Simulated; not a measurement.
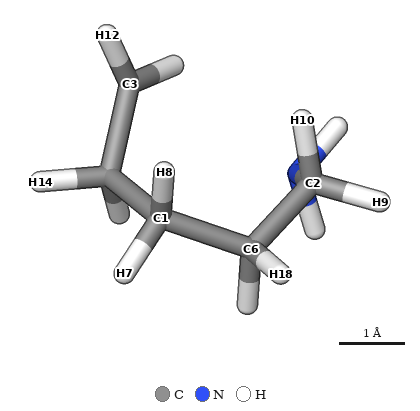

**Figure 1.** The structure (stick view, seen at a tilt; atoms are numbered from 1 in the order of the input).

**Single-point calculation, with input and output: C5H12N (charge −1)**

C5H12N (C6H12 ring rod), charge −1, computed with RKS PBE0-D4/def2-TZVPD.

The geometry comes from this level: r2SCAN-D4/def2-SVP.

Input file
```yaml
crystal:
  periodic: [false, false, false]
  atoms:
    - {symbol: C, position_ang: [-0.452180, -0.406863, 1.280587]}
    - {symbol: C, position_ang: [1.320978, -0.473854, -0.634647]}
    - {symbol: C, position_ang: [-0.784755, 1.889568, 0.204318]}
    - {symbol: C, position_ang: [-1.411735, 0.596841, 0.595057]}
    - {symbol: N, position_ang: [0.564047, -0.084067, -1.820939]}
    - {symbol: C, position_ang: [0.441933, -1.239178, 0.357640]}
    - {symbol: H, position_ang: [-1.051965, -1.108999, 1.887176]}
    - {symbol: H, position_ang: [0.181537, 0.144988, 2.000201]}
    - {symbol: H, position_ang: [2.215146, -1.094786, -0.866034]}
    - {symbol: H, position_ang: [1.702205, 0.444713, -0.151831]}
    - {symbol: H, position_ang: [-0.455985, 2.061775, -0.822090]}
    - {symbol: H, position_ang: [-0.538117, 2.631287, 0.972038]}
    - {symbol: H, position_ang: [-1.859224, 0.111920, -0.289500]}
    - {symbol: H, position_ang: [-2.235846, 0.795560, 1.306917]}
    - {symbol: H, position_ang: [0.302180, -0.919745, -2.346207]}
    - {symbol: H, position_ang: [1.150824, 0.466482, -2.448129]}
    - {symbol: H, position_ang: [-0.182851, -1.950513, -0.217043]}
    - {symbol: H, position_ang: [1.093788, -1.865127, 0.992485]}
basis:
  gaussian: {orbitals: def2-TZVPD}
total_charge: -1
hamiltonian: {xc: pbe0, dispersion: d4}
scf: {omitted_lower_state_checks: [starts]}
output: {orbitals: {seedname: orbitals}}
```

Hardware: 4 threads of Intel Xeon, 54 GiB of memory available, shared host.

Launch command:
```bash
dft run in.yaml --threads 4 --pin off --events-out ev --progress --plain --max-ram 8704MiB
```

The program's output
```
Functional definition: PBE0
  name "PBE0"
  cite "Adamo & Barone, J. Chem. Phys. 110, 6158 (1999) doi:10.1063/1.478522"
  cite "Perdew, Burke & Ernzerhof, Phys. Rev. Lett. 77, 3865 (1996) doi:10.1103/PhysRevLett.77.3865"
  parent pbe
  parameter a = 0.25
  parameter kappa = 0.804
  parameter beta = 0.06672455060314922
  exchange = (1 - a)*pbe_x(kappa = kappa, mu = beta*pi^2/3) + a*exact_x
  correlation = pbe_c(beta = beta)
these checks for a lower state are left out or cut short: starts
1661 factors; their error is unknown
mean field evaluation 1: about -6850.9782 eV, gradient 6.8e1 eV
mean field evaluation 2: about -6807.3753 eV, gradient 1.3e2 eV
mean field evaluation 4: about -6862.4039 eV, gradient 9.2e0 eV
mean field evaluation 8: about -6862.6144 eV, gradient 2.5e-1 eV
mean field evaluation 16: about -6862.5762 eV, gradient 1.8e-3 eV
mean field -6862.57623019 eV, -252.1950248383 hartree, gradient 3.4e-5 eV, S^2 0.000000; 0 other end points of the search recorded, 0 dependent functions left out
reference -6862.57627415 eV, -252.1950264539 hartree; 25, 25 occupied and 305, 305 virtual orbitals, 1661 factors
Total energy: -6862.93954746 eV, -252.2083765016 hartree
Checks for a lower state left out: starts
```

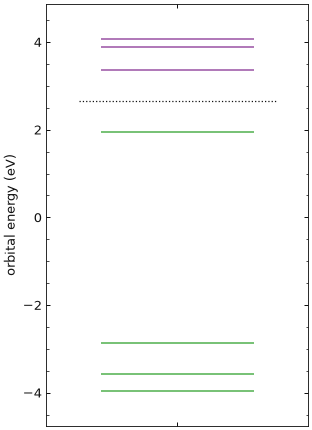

**Figure 2.** Orbital energies near the frontier; the dotted line parts filled from empty levels, and levels within 0.02 eV of each other stand side by side. Highest filled 1.94 eV, lowest empty 3.37 eV, 1.43 eV apart.

Summary

- outcome: converged
- total energy: −6862.9395 eV
- mean-field energy: −6862.5763 eV
- dispersion energy: −0.3633 eV
- SCF solution under orbital rotations: stable
- HOMO: 1.94 eV
- LUMO: 3.37 eV
- wall time: 4.7 s (CPU time 17 s)
- peak memory: 0.97 GiB

Remarks

The highest filled orbital lies above zero: either the extra electron isn't bound at this level, or the self-interaction error of the functional lifts the level.
